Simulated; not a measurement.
System: RbBe₂BO₃F₂, space group R32 (No. 155).

The given structure:
```yaml
crystal:
  lattice:
    - [2.22096, 1.28227, 6.57346]
    - [-2.22096, 1.28227, 6.57346]
    - [0.00000, -2.56454, 6.57346]
  atoms:
    - { symbol: Rb, position: [0.00000, 0.00000, 0.00000] }
    - { symbol: Be, position: [0.19524, 0.19524, 0.19524] }
    - { symbol: Be, position: [0.80476, 0.80476, 0.80476] }
    - { symbol: B, position: [0.50000, 0.50000, 0.50000] }
    - { symbol: O, position: [0.19133, 0.50000, 0.80867] }
    - { symbol: O, position: [0.80867, 0.19133, 0.50000] }
    - { symbol: O, position: [0.50000, 0.80867, 0.19133] }
    - { symbol: F, position: [0.27262, 0.27262, 0.27262] }
    - { symbol: F, position: [0.72738, 0.72738, 0.72738] }
```

Method: Born effective charges by linear response at the zone centre, in units of the proton charge, Cartesian axes of the given cell; DFT, r2SCAN, plane waves, PAW. Level: r2SCAN, no spin polarisation.

- periodic directions: 3
- potentials: PAW
- wave cutoff: 500 eV
- k mesh: 6×6×6

What does the calculation give for the mean Born effective charge of each atom? The cases: Rb; Be 1; Be 2; B; O 1; O 2; O 3; F 1; F 2.

The largest in size is that of B, 2.02 e, and the charges add up to 0.00 e. B is the most anisotropic: its diagonal components run from 0.62 to 2.72 e.

| atom | mean Born effective charge (e) | Born charge xx (e) | Born charge zz (e) |
| --- | --- | --- | --- |
| Rb | 1.23 | 1.232 | 1.234 |
| Be 1 | 1.82 | 1.911 | 1.623 |
| Be 2 | 1.82 | 1.911 | 1.623 |
| B | 2.02 | 2.720 | 0.623 |
| O 1 | −1.59 | −1.795 | −0.827 |
| O 2 | −1.59 | −2.331 | −0.827 |
| O 3 | −1.59 | −1.795 | −0.827 |
| F 1 | −1.05 | −0.927 | −1.311 |
| F 2 | −1.05 | −0.927 | −1.311 |

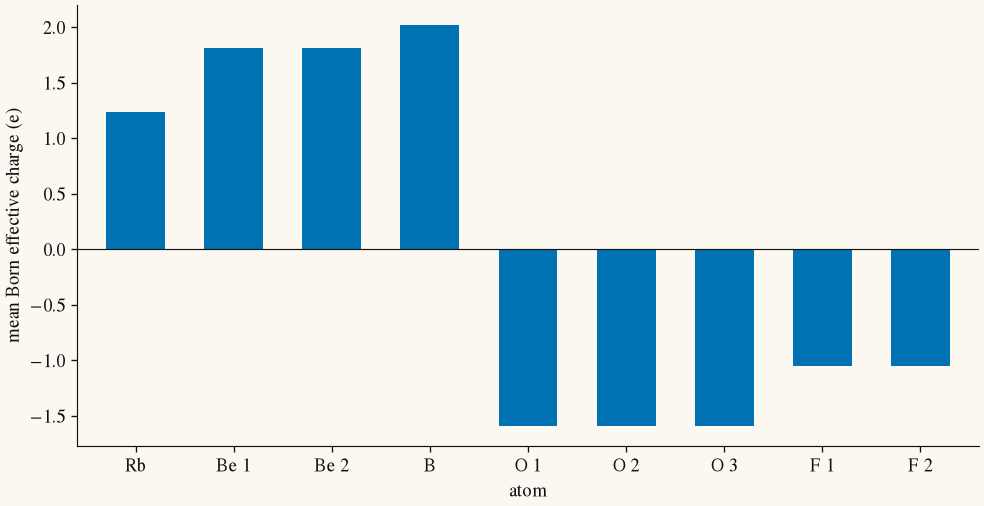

The run behind this (9 atoms in its input) took 6.2 min on 2 threads of AMD EPYC 7R13 (Zen 3), with a peak memory of 3.8 GiB. Launch command: `dft run input.yaml --threads 2 --pin off --max-ram 29491MiB --backend cpu --events-out ev --progress --plain --runs-dir out`. The host was shared with other jobs. The program was a development build.
